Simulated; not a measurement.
# Electron bands of GaP

GaP (space group P6₃mc, No. 186); a = 3.799 Å and c = 6.265 Å. These bands were calculated with the r²SCAN functional (a plane-wave cutoff of 500 eV and 9 × 9 × 4 k-points). Dots are the computed points. Zero is the top of the valence band.

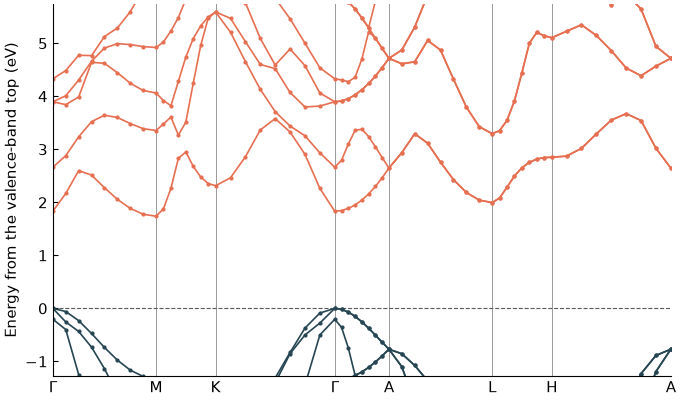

## Exercises

1. Where on the path does the valence band peak?
2. Where is the bottom of the conduction band?
3. Is the gap on this path direct, and how large is it?

## Answers

1. At Γ.
2. At M.
3. Indirect, 1.74 eV; the smallest vertical gap is 1.83 eV.

Run times and hardware (r2SCAN, GaP, 4 atoms, k-mesh 9×9×4, cutoff 500 eV), all on 2 threads of Arm Neoverse V2, shared host:

| run | dense mesh | wall time |
| --- | --- | --- |
| SCF | – | 7.6 s |
| SCF, dense-mesh levels and bands, from a saved state | 18×18×8 | 35 s |
